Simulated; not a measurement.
## ScS (Fm-3m): phonons along a line and the smearing

Wanted: frequencies of ScS (Fm-3m) solved wavevector by wavevector at several smearings.

Program: an electronic-structure code. Level of theory: DFT PBEsol, scalar-relativistic, plane waves, PAW; PAW set soft_1. Results are calculated unless marked as measured.

### Step 1. Set-up

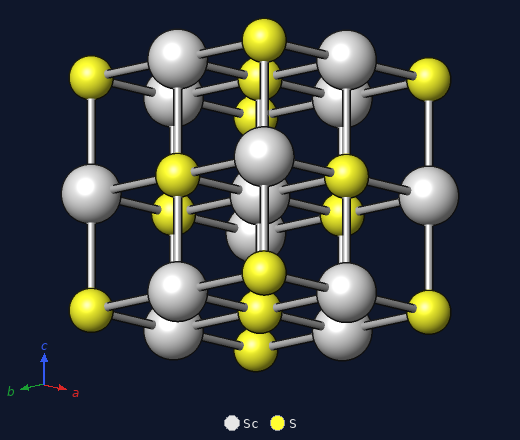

Start, viewed from a free direction; scandium white, sulfur yellow. This picture shows the conventional cell, with its axes. Some periodic images of atoms are drawn too.

### Step 2. Relaxation

Lattice constant and positions set the bands and the force constants, so the cell is relaxed first.

File input.yaml:

```yaml
crystal:
  lattice:
    - [0.0, 2.583, 2.583]
    - [2.583, 0.0, 2.583]
    - [2.583, 2.583, 0.0]
  atoms:
    - { symbol: Sc, position: [0.5, 0.5, 0.5] }
    - { symbol: S, position: [0.0, 0.0, 0.0] }
kpoints:
  mp_grid: { grid: [10, 10, 10] }
hamiltonian:
  xc: pbesol
  pseudopotentials: { kind: paw, paw: { folder: soft_1 }, xc_functional: pbe }
scf:
  occupations: { method: gaussian, width: 0.1 }
output:
  forces: true
  stress: true
  eigenvalues: true
  write_density: true
  write_potential: true
  elf: true
  volumetric_format: npy
relax:
  adjacent_minimum: "off"
  f_tol: 0.005
  max_steps: 80
  cell: { stress_tol: 0.05 }
```

Launch:

```sh
> dft run input.yaml --threads 4 --pin off --max-ram 12288MiB --backend cpu --events-out ev --progress --plain --runs-dir out
```

Numbers of over 12 decimals in the logs are rounded to 6 here.

Log:

```text
[the first part of the log is left out]
  E_xc         = -176.038878
  E_vxc        = -191.593342  (∫ρ·V_xc dr)
  E_paw        = -1559.246897  (= ΣΔE_a)
  E_vpaw       = -182.184640  (= ΣTr[D̂ρ^β])
  E_aug_tail   = 0.000037  (compensation charges beyond the density's cutoff)
  E_ewald      = -1208.243091
  E_core_change = 0.190975  (= ΣΔE_core)
  E_smearing   = -0.004234  (= −TS)
  E_closure    = 0.000000  (closes the sum)
  Σ components = -3000.283671   (vs F -3000.283671, Δ=0.00e0)
--- Forces (eV/Å), atoms counted from 1 ---
  atom   1  Sc     0.00000000    -0.00000000     0.00000000
  atom   2  S     -0.00000000     0.00000000    -0.00000000
  max |Σ_I F_I| component: 1.55e-28 eV/Å
--- Stress (GPa, compression-positive) ---
       -0.002532       0.000000      -0.000000
        0.000000      -0.002532       0.000000
       -0.000000       0.000000      -0.002532
  P = ⅓ Tr σ = -0.0025 GPa (-0.025 kbar)
--- Band table (eV; the first three rows and the last of 47) ---
  k-point 0: bands = ["-37.5851", "-16.2881", "-16.2881", "-16.2881", "-3.1841", "9.4884", "9.4884", "9.4884", "12.0832", "12.0832", "12.0832", "12.6104", "12.6104", "15.1170", "20.9910", "22.8489", "22.8489"]
  k-point 1: bands = ["-37.5833", "-16.3093", "-16.2899", "-16.2899", "-3.0671", "8.7834", "9.1299", "9.1299", "12.2670", "12.2670", "12.2918", "13.0919", "13.0919", "15.6637", "20.8839", "22.6422", "22.6422"]
  k-point 2: bands = ["-37.5785", "-16.3640", "-16.2947", "-16.2947", "-2.7425", "7.4398", "8.4720", "8.4720", "12.5931", "12.6988", "12.6988", "14.1946", "14.1946", "16.7340", "20.3544", "21.8327", "21.8327"]
  k-point 46: bands = ["-37.5598", "-16.4222", "-16.3906", "-16.3636", "-1.8105", "6.3869", "6.9153", "7.0807", "12.4897", "13.8845", "14.3270", "14.8258", "14.9284", "18.6783", "20.1998", "20.2349", "21.6616"]
--- Relaxed structure (3 steps of the walk, 3 accepted, 1 SCFs on fresh bases) ---
  F+E_penalty+E_count = -3000.28367105 eV   max|allowed force component| = 8.244e-29 eV/Å   (the final SCF, on the basis selected at the relaxed cell)
  cell:  # Å, volume = 34.0787 Å³
    - [0, 2.573264, 2.573264]
    - [2.573264, 0, 2.573264]
    - [2.573264, 2.573264, 0]
  atoms:
    - { symbol: Sc, position: [0.500000, 0.500000, 0.500000] }
    - { symbol: S, position: [0, 0, 0] }
```

The job ended after 2.5 s (4 threads of Arm Neoverse V1, shared host; peak memory 0.33 GiB).

This run has no spin polarisation although its electron count is odd.

Step by step:

```
step  energy less that of the first step (eV)  largest force component (eV/Å)  pressure (GPa)  volume (Å³)
   1                                   0.0000                          0.0000           -1.22        34.47
   2                                  -0.0015                          0.0000            0.12        34.04
   3                                  -0.0015                          0.0000            0.00        34.08
   4                                  -0.0015                          0.0000            0.00        34.08
```

The log counts 1 steps on a newly chosen plane-wave basis, not all of them marked here; energy and pressure can jump at such steps.

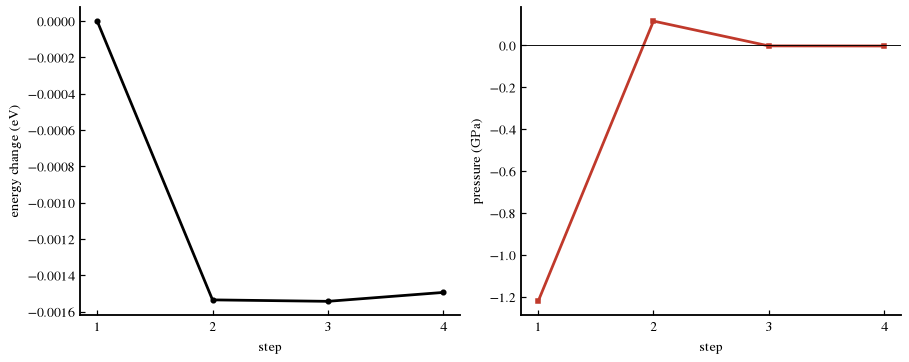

Energy and pressure along the relaxation.

| conventional cell, symmetrised | before | after | change |
| --- | --- | --- | --- |
| a (Å) | 5.166 | 5.147 | -0.4 % |
| b (Å) | 5.166 | 5.147 | -0.4 % |
| c (Å) | 5.166 | 5.147 | -0.4 % |
| volume (Å³/atom) | 17.23 | 17.04 | -1.1 % |

The relaxed structure:

```xyz
2
Lattice="0.0000 2.5733 2.5733 2.5733 0.0000 2.5733 2.5733 2.5733 0.0000" Properties=species:S:1:pos:R:3 pbc="T T T"
Sc    2.5733    2.5733    2.5733
S     0.0000    0.0000    0.0000
```

This step gave:

| Property | Result |
| --- | --- |
| pressure | -0.002532 GPa |
| volume per atom | 17.04 Å³/atom |
| metallic on mesh | yes |
| gap on the k-mesh | 0 eV |

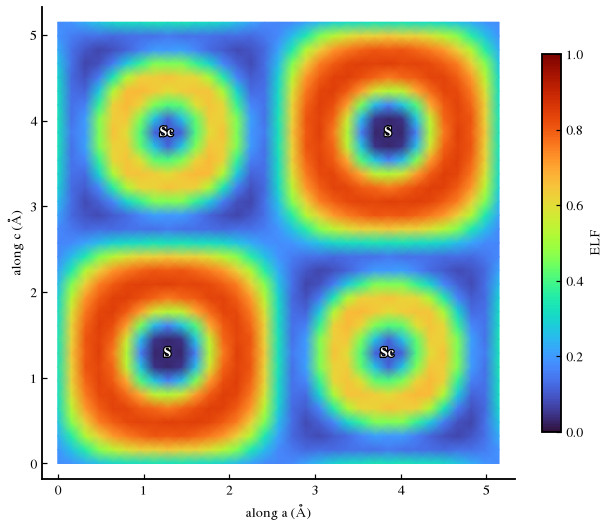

ELF in the ac plane of the conventional cell at fractional y = 0.000, with atoms of Sc and S within 0.2 Å of it. It is the smooth field of the valence electrons, not physical close to the nuclei. The map starts off the cell's origin, so that atoms lie inside it.

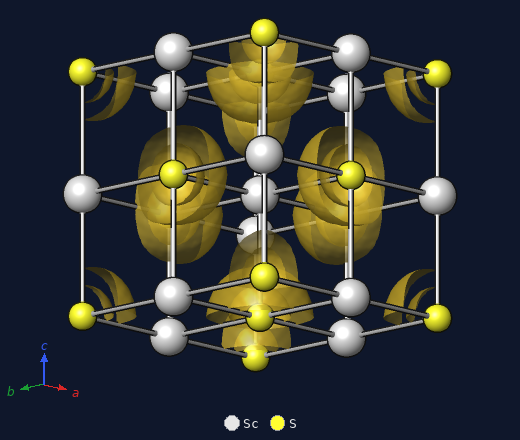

Surface of ELF = 0.77.

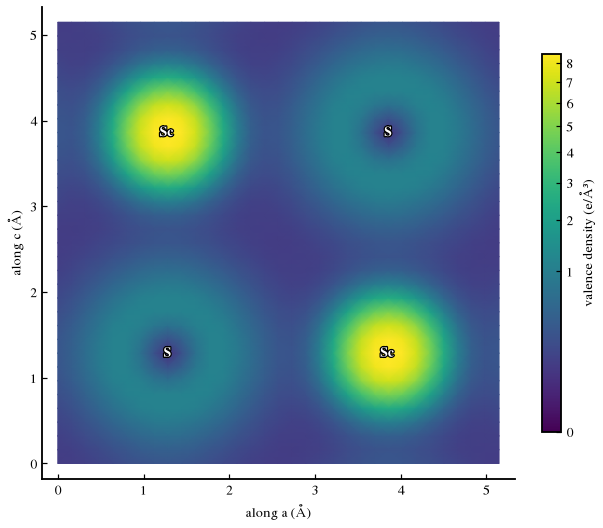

Valence density in the ac plane of the conventional cell at fractional y = 0.000, with atoms of Sc and S within 0.2 Å of it. It is the smooth field of the valence electrons, not physical close to the nuclei. The map starts off the cell's origin, so that atoms lie inside it. The colour scale is stretched toward low values.

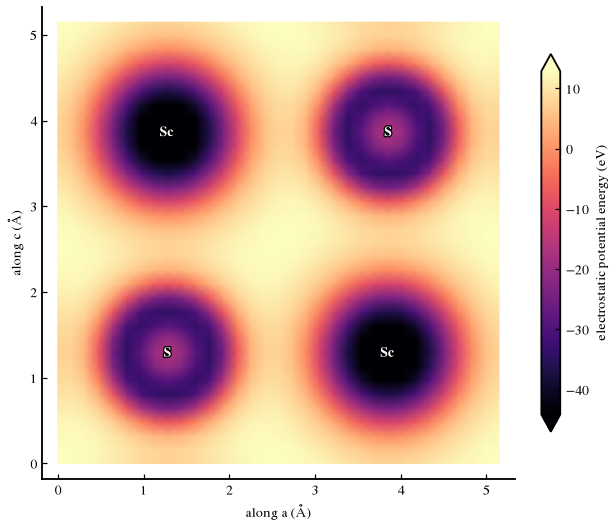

Electrostatic potential energy in the ac plane of the conventional cell at fractional y = 0.000, with atoms of Sc and S within 0.2 Å of it. With pseudopotentials it is smooth inside the atoms' cores, unlike the true potential. The map starts off the cell's origin, so that atoms lie inside it.

The largest force is now zero by symmetry and the largest stress component 0.0025 GPa, small enough for phonons.

### Step 3. Phonons along a line: Fermi–Dirac smearing of 0.1 eV

Each wavevector is solved by itself, so no interpolation smooths a dip of the branch.

File input.yaml:

```yaml
crystal:
  lattice:
    - [0.0, 2.573264095, 2.573264095]
    - [2.573264095, 0.0, 2.573264095]
    - [2.573264095, 2.573264095, 0.0]
  atoms:
    - { symbol: Sc, position: [0.5, 0.5, 0.5] }
    - { symbol: S, position: [0.0, 0.0, 0.0] }
kpoints:
  mp_grid: { grid: [16, 16, 16] }
hamiltonian:
  xc: pbesol
  pseudopotentials: { kind: paw, paw: { folder: soft_1 }, xc_functional: pbe }
scf:
  occupations: { method: fermi_dirac, width: 0.1 }
output:
  eigenvalues: true
phonons:
  method: dfpt
  qpoints:
    - [0, 0, 0]
    - [0.0625, 0.0, 0.0625]
    - [0.1875, 0.0, 0.1875]
    - [0.3125, 0.0, 0.3125]
    - [0.4375, 0.0, 0.4375]
```

Log:

```text
[...]
Crystal: 2 atoms, lattice volume = 34.079 Å³
Basis set: ecut = 420 eV, 645 PW (Γ), exchange–correlation on 50×50×50 points (8 copies of the dense FFT grid, shifted against one another)
Bands: 13, of which v1, the nominal top of the filled ones, is band 9 counted from 1 (8 counted from 0)
Symmetry: 48 space group operations
k-points: 145 of 4096
[...]
SCF iter   1: F=—  HF=-3000.402345 eV  |F-HF|=—  |Δ(HF+E_count)|=         —  Δρ=3.11e-2  dr2=4.00e-1  ethr=3.10e-3  ⟨swp⟩=6.0  Hψ=25634  notcnv=0
automatic band count: the SCF goes on with 17 bands, as 13 were too few: the levels above may hold too much charge
[...]
SCF iter   2: F=—  HF=-3000.347091 eV  |F-HF|=—  |Δ(HF+E_count)|=   5.53e-2  Δρ=1.98e-2  dr2=1.84e-1  ethr=2.35e-3  ⟨swp⟩=2.0  Hψ=4454  notcnv=0  defer=34
[...]
SCF iter   8: F=-3000.298987 eV  HF=-3000.298987 eV  |F-HF|=1.36e-12  |Δ(HF+E_count)|=  1.14e-11  Δρ=2.40e-8  dr2=1.45e-13  ethr=1.00e-12  ⟨swp⟩=9.0  Hψ=10007  notcnv=0
SCF 1 converged in 8 iterations: F = -3000.298987 eV  dr2 = 1.45e-13
[...]
NSCF: frozen V_eff on 145 k-points
[...]
DFPT response loops at q = (0, 0, 0) (fractional): preconditioner auto → Kerker (q_TF=auto, 2.430 Å⁻¹) (partly filled bands, converged f_vac=0.000); β = 1.00, the filter's whole step (`scf.mixing.beta` (0.50) is not read by the response loops under this deck's `scf.mixing.preconditioner`; to damp them name `kerker` or `kerker_dos`, under which they read `scf.mixing.beta`, and type it under 1.00, their step now; both keys bind the ground state too); Broyden in place of MSR1
[...]
SCF converged after 8 iterations
Free energy (F): -3000.298987 eV
[...]
Internal energy: -3000.265987 eV  (E = F + TS)
E sigma→0 (E₀):  -3000.282487 eV
Entropy (-TS):   -0.033001 eV (-16.500 meV/atom)
Fermi energy:    12.429242 eV
[...]
--- Band table (eV; the first three rows and the last of 145) ---
  k-point 0: bands = [... 5 lower, 9.4902, 9.4902, 9.4902, 12.0832, 12.0832, 12.0832, 12.6103, 12.6103, ... 4 higher]
  k-point 1: bands = [... 5 lower, 9.1846, 9.3349, 9.3349, 12.1627, 12.1627, 12.1833, 12.8069, 12.8069, ... 4 higher]
  k-point 2: bands = [... 5 lower, 8.4705, 8.9731, 8.9731, 12.3545, 12.3545, 12.3660, 13.3325, 13.3325, ... 4 higher]
  k-point 144: bands = [... 5 lower, 6.6217, 6.6217, 6.9819, 13.2413, 13.2413, 14.4078, 14.8262, 14.8689, ... 4 higher]
--- Phonons (Γ-DFPT): 2 representative perturbations + reference (Σ response iterations 6) ---
  ASR residual: 3.111e-4 → 0.000e0 eV/Å²; symmetrization residual: 4.717e-7 eV/Å²
  ASR residual per site (eV/Å²): 3.11e-4 3.37e-6
  Γ frequencies (cm⁻¹): 0.00 0.00 0.00 324.55 324.55 324.55
  non-analytic LO–TO correction: not included (Born effective charges unavailable; polar crystals: no LO–TO splitting at Γ)
--- Phonons (arbitrary-q DFPT): 5 explicit q-points ---
  q = [0, 0, 0] (of the zone-centre solve; hermiticity 1.30e-7, symmetrization 2.78e-13): -0.00 0.00 0.00 324.55 324.55 324.55
  q = [0.0625, 0, 0.0625] (4 solved perturbations in 3616 linear systems a pass and spin channel, the states on 1160 of 4096 k-point pairs; hermiticity 8.92e-8, symmetrization 1.82e-11): 25.16 25.16 67.16 322.59 325.32 325.32
[...]
sum rule: each row above includes the acoustic sum rule's correction from the zone centre's row sums; it moved no ω² by more than (1.37 cm⁻¹)²
```

The job ended after 3 min (4 threads; peak memory 1.6 GiB; 12 min of CPU time).

Each wavevector solved by linear response. Table of frequency by |q| along the line:

```
|q| along the line (Å⁻¹)  mode 1 = mode 2 (cm⁻¹)  mode 3 (cm⁻¹)  mode 4 (cm⁻¹)  mode 5 (cm⁻¹)  mode 6 (cm⁻¹)
                   0.000                       0              0            325            325            325
                   0.153                    25.2           67.2            323            325            325
                   0.458                    72.5            168            302            327            327
                   0.763                     104            155            311            325            325
                   1.068                     114            124            325            325            335
```

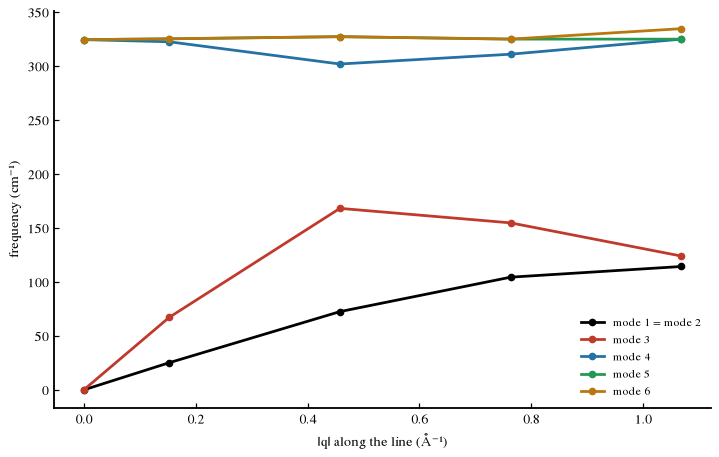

Frequency, plotted against |q| along the line.

### Step 4. Wavevectors along a line: Fermi–Dirac smearing of 0.25 eV

The smearing blurs the Fermi surface that screens the phonons; a Fermi–Dirac width is an electronic temperature.

Changes to input.yaml since step 3:

```diff
@@ -14,3 +14,3 @@
 scf:
-  occupations: { method: fermi_dirac, width: 0.1 }
+  occupations: { method: fermi_dirac, width: 0.25 }
 output:
```

Wider smearing eases the sum over k-points of a metal but moves the result away from its zero-temperature value.

Log:

```text
band count auto-derived: 14 (N_el = 17.0; filled up to band 9; 13 by the electrons, moments and atoms)
[...]
Crystal: 2 atoms, lattice volume = 34.079 Å³
Basis set: ecut = 420 eV, 645 PW (Γ), exchange–correlation on 50×50×50 points (8 copies of the dense FFT grid, shifted against one another)
Bands: 14, of which v1, the nominal top of the filled ones, is band 9 counted from 1 (8 counted from 0)
Symmetry: 48 space group operations
k-points: 145 of 4096
[...]
SCF iter   1: F=—  HF=-3000.499161 eV  |F-HF|=—  |Δ(HF+E_count)|=         —  Δρ=3.18e-2  dr2=4.27e-1  ethr=3.10e-3  ⟨swp⟩=5.5  Hψ=11213  notcnv=0
[...]
SCF iter   8: F=-3000.386850 eV  HF=-3000.386850 eV  |F-HF|=4.55e-13  |Δ(HF+E_count)|=  4.55e-13  Δρ=2.39e-8  dr2=2.33e-13  ethr=1.00e-12  ⟨swp⟩=6.2  Hψ=8461  notcnv=0
SCF 1 converged in 8 iterations: F = -3000.386850 eV  dr2 = 2.33e-13
[...]
SCF converged after 8 iterations
Free energy (F): -3000.386850 eV
[...]
Internal energy: -3000.176698 eV  (E = F + TS)
E sigma→0 (E₀):  -3000.281774 eV
Entropy (-TS):   -0.210152 eV (-105.076 meV/atom)
Fermi energy:    12.380292 eV
[...]
--- Band table (eV; the first three rows and the last of 145) ---
  k-point 0: bands = [... 5 lower, 9.4910, 9.4910, 9.4910, 12.0988, 12.0988, 12.0988, 12.6292, 12.6292, ... 1 higher]
  k-point 1: bands = [... 5 lower, 9.1859, 9.3364, 9.3364, 12.1783, 12.1783, 12.1983, 12.8252, 12.8252, ... 1 higher]
  k-point 2: bands = [... 5 lower, 8.4721, 8.9758, 8.9758, 12.3708, 12.3708, 12.3802, 13.3500, 13.3500, ... 1 higher]
  k-point 144: bands = [... 5 lower, 6.6237, 6.6237, 6.9846, 13.2570, 13.2570, 14.4258, 14.8527, 14.8931, ... 1 higher]
[...]
ASR residual: 2.403e-3 → 0.000e0 eV/Å²; symmetrization residual: 1.037e-6 eV/Å²
  ASR residual per site (eV/Å²): 2.40e-3 1.63e-4
  Γ frequencies (cm⁻¹): 0.00 0.00 0.00 320.27 320.27 320.27
[...]
--- Phonons (arbitrary-q DFPT): 5 explicit q-points ---
[...]
```

Run time: 3.5 min. Hardware: 4 threads; peak memory 1.6 GiB; 14 min of CPU time.

Each wavevector solved by linear response. The frequency by |q| along the line:

```csv
|q| along the line (Å⁻¹),mode 1 = mode 2 (cm⁻¹),mode 3 (cm⁻¹),mode 4 (cm⁻¹),mode 5 (cm⁻¹),mode 6 (cm⁻¹)
0.000,0,0,320,320,320
0.153,25.7,67.0,318,321,321
0.458,72.3,168,299,322,322
0.763,102,156,309,322,322
1.068,110,118,322,322,332
```

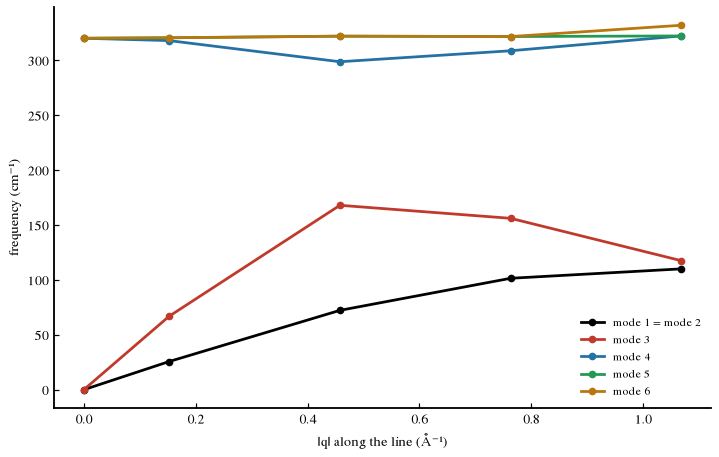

Frequency against |q| along the line.

Against step 3 (now smearing width 0.25 eV), the free energy moves by -43.9 meV an atom.

### Step 5. Phonons along a line: Fermi–Dirac smearing of 0.04 eV

The smearing blurs the Fermi surface that screens the phonons; a Fermi–Dirac width is an electronic temperature.

Changes to input.yaml since step 4:

```diff
@@ -14,3 +14,3 @@
 scf:
-  occupations: { method: fermi_dirac, width: 0.25 }
+  occupations: { method: fermi_dirac, width: 0.04 }
 output:
```

Narrower smearing comes nearer the zero-temperature value but asks more of the mesh.

Log:

```text
[...]
Crystal: 2 atoms, lattice volume = 34.079 Å³
Basis set: ecut = 420 eV, 645 PW (Γ), exchange–correlation on 50×50×50 points (8 copies of the dense FFT grid, shifted against one another)
Bands: 13, of which v1, the nominal top of the filled ones, is band 9 counted from 1 (8 counted from 0)
Symmetry: 48 space group operations
k-points: 145 of 4096
[...]
SCF iter   1: F=—  HF=-3000.387304 eV  |F-HF|=—  |Δ(HF+E_count)|=         —  Δρ=3.09e-2  dr2=3.95e-1  ethr=3.10e-3  ⟨swp⟩=6.0  Hψ=25215  notcnv=0  defer=2
[...]
SCF iter   8: F=-3000.285231 eV  HF=-3000.285231 eV  |F-HF|=0.00e0  |Δ(HF+E_count)|=  8.19e-12  Δρ=3.43e-8  dr2=4.79e-13  ethr=1.00e-12  ⟨swp⟩=10.6  Hψ=11414  notcnv=0
the search or the solves at the SCF's close seem to have found levels that the self-consistency loop had missed (the run counts 1). By its estimate they hold under 1e-12 electrons; where the run keeps them, the occupations were computed again with them
SCF 1 converged in 8 iterations: F = -3000.285231 eV  dr2 = 4.79e-13
[...]
SCF converged after 8 iterations
Free energy (F): -3000.285231 eV
[...]
Internal energy: -3000.279989 eV  (E = F + TS)
E sigma→0 (E₀):  -3000.282610 eV
Entropy (-TS):   -0.005242 eV (-2.621 meV/atom)
Fermi energy:    12.430232 eV
[...]
--- Band table (eV; the first three rows and the last of 145) ---
  k-point 0: bands = [... 5 lower, 9.4902, 9.4902, 9.4902, 12.0810, 12.0810, 12.0810, 12.6076, 12.6076, ... 4 higher]
  k-point 1: bands = [... 5 lower, 9.1845, 9.3347, 9.3347, 12.1604, 12.1604, 12.1811, 12.8043, 12.8043, ... 4 higher]
  k-point 2: bands = [... 5 lower, 8.4703, 8.9728, 8.9728, 12.3522, 12.3522, 12.3640, 13.3300, 13.3300, ... 4 higher]
  k-point 144: bands = [... 5 lower, 6.6215, 6.6215, 6.9815, 13.2390, 13.2390, 14.4052, 14.8224, 14.8654, ... 4 higher]
[...]
ASR residual: 3.289e-4 → 0.000e0 eV/Å²; symmetrization residual: 2.980e-7 eV/Å²
  ASR residual per site (eV/Å²): 3.29e-4 5.63e-6
  Γ frequencies (cm⁻¹): 0.00 0.00 0.00 326.02 326.02 326.02
[...]
--- Phonons (arbitrary-q DFPT): 5 explicit q-points ---
[...]
```

Elapsed: 2.8 min, on 4 threads; peak memory 1.6 GiB.

Each wavevector solved by linear response. The frequency by |q| along the line:

| \|q\| along the line (Å⁻¹) | mode 1 = mode 2 (cm⁻¹) | mode 3 (cm⁻¹) | mode 4 (cm⁻¹) | mode 5 (cm⁻¹) | mode 6 (cm⁻¹) |
| --- | --- | --- | --- | --- | --- |
| 0.000 | 0 | 0 | 326 | 326 | 326 |
| 0.153 | 25.0 | 67.2 | 324 | 327 | 327 |
| 0.458 | 72.7 | 167 | 302 | 329 | 329 |
| 0.763 | 104 | 159 | 312 | 326 | 326 |
| 1.068 | 115 | 126 | 326 | 326 | 336 |

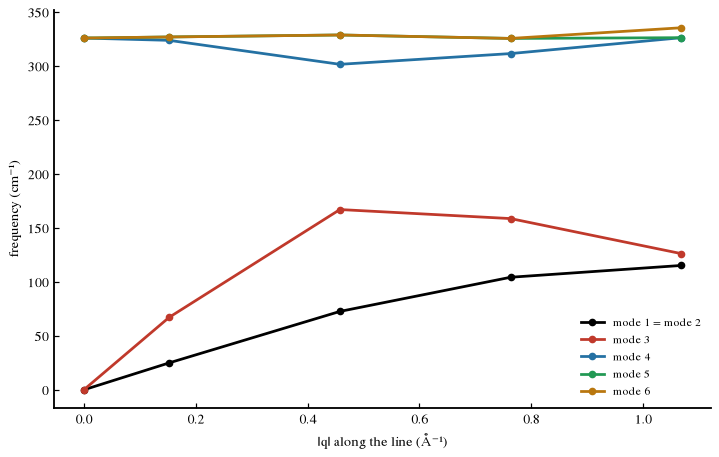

Frequency, plotted against |q| along the line.

Against step 3 (now smearing width 0.04 eV), the free energy moves by +6.9 meV an atom.

[end of part 1 of 2]

[Logs are printed without paths, hosts, clocks, repeated set-up lines and the standing remarks that a program may print on its own settings, such as how far it seeks lower states.]

[Hosts, paths, dates, database ids (printed as entryN), source tags and the programs' standing remarks are cut or masked in the printed files.]
